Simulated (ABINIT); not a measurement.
SnO2 (Cassiterite), treated twice.

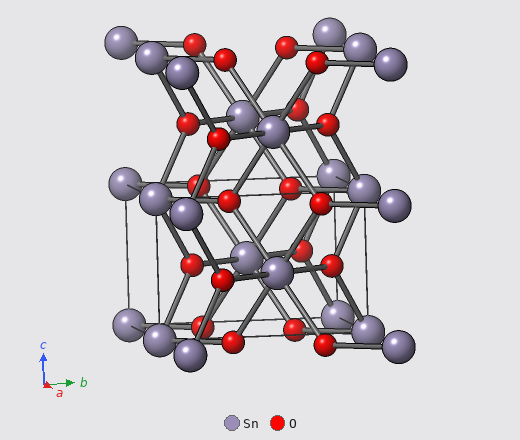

The structure (tin purple, oxygen red). 2×1×2 cells are drawn. Some periodic images of atoms are drawn too.

It takes space group P4_2/mnm (No. 136, tetragonal). Conventional cell: a = 4.738 Å, b = 4.738 Å, c = 3.187 Å, α = 90.00°, β = 90.00°, γ = 90.00°. Nearest to Sn lie 6 O at 2.05 to 2.06 Å. O has 3 Sn at 2.05 to 2.06 Å nearest. Farther neighbours and most contacts between anions are not listed.

```
Sn O
1.0
     4.73800    0.00000    0.00000
     0.00000    4.73800    0.00000
     0.00000    0.00000    3.18650
Sn O
2 4
Cartesian
  0.0000 0.0000 0.0000
  2.3690 2.3690 1.5933
  1.4550 1.4550 0.0000
  0.9140 3.8240 1.5933
  3.2830 3.2830 0.0000
  3.8240 0.9140 1.5933
```

The cell and positions come from the Crystallography Open Database and are kept as given unless a step says otherwise.

The first (ABINIT, G0W0 on PBE, norm-conserving files, 4×4×4 mesh, 81 bands, screening to 106.1 eV, Godby-Needs plasmon pole) moved the gap on the mesh from 1.28 eV to 2.79 eV.

Question: What gap does the second give (ABINIT, evGW0 on PBE, norm-conserving files, 4×4×4 mesh, 81 bands, screening to 106.1 eV, Godby-Needs plasmon pole, carried to self-consistency)?

3.01 eV, that is +0.22 eV from the first. Updating the levels in G widens the gap a little.

The 4×4×4 mesh is coarse for this cell, which bears on the long-range parts of exchange and screening.

The many-body steps are scalar-relativistic: spin-orbit coupling is not in them.

Wall times in the study that this comes from, which may hold more runs than are used here (ABINIT, PBE, SnO2, 6 atoms, cutoff 42 Ha), all on 4 MPI ranks of Arm Neoverse V1, shared host:

| run | k-mesh | bands | screening cutoff | frequencies | runs | wall time |
| --- | --- | --- | --- | --- | --- | --- |
| SCF | 4×4×6 | – | – | – | 1 | 70 s |
| states at fixed density | 4×4×4 | 89 | – | – | 1 | 68 s |
| screening | 4×4×4 | 81 | 3.9 Ha | plasmon pole | 1 | 2.7 min |
| G0W0 self-energy | 4×4×4 | 81 | 3.9 Ha | plasmon pole | 1 | 7.6 s |
| evGW0 self-energy, one cycle | 4×4×4 | 81 | 3.9 Ha | plasmon pole | 3 | 8.2 to 8.3 min each |

Each time is that of one step. Some steps read the files of earlier runs, which need not all be listed here.

[Paths, hosts, dates, memory and timing lines, banners, echoed tables and standing remarks are left out of the program output.]

[Logs are printed without paths, hosts, clocks, repeated set-up lines and the standing remarks that a program may print on its own settings, such as how far it seeks lower states.]

[Runs of the session that timed out or met a known fault of the program may be left out.]

[Hosts, paths, dates, database ids (printed as entryN), source tags and the programs' standing remarks are cut or masked in the printed files.]

[G0W0 gaps are taken among the corrected bands and points alone; a level outside them can change the order at an edge.]

[Where the unnamed code stands beside ABINIT at settings called matched, ABINIT's density can come from a denser mesh and the files from another edition; pairs whose starting gaps differed by over 0.03 eV were left out, so agreement reads better than it is.]
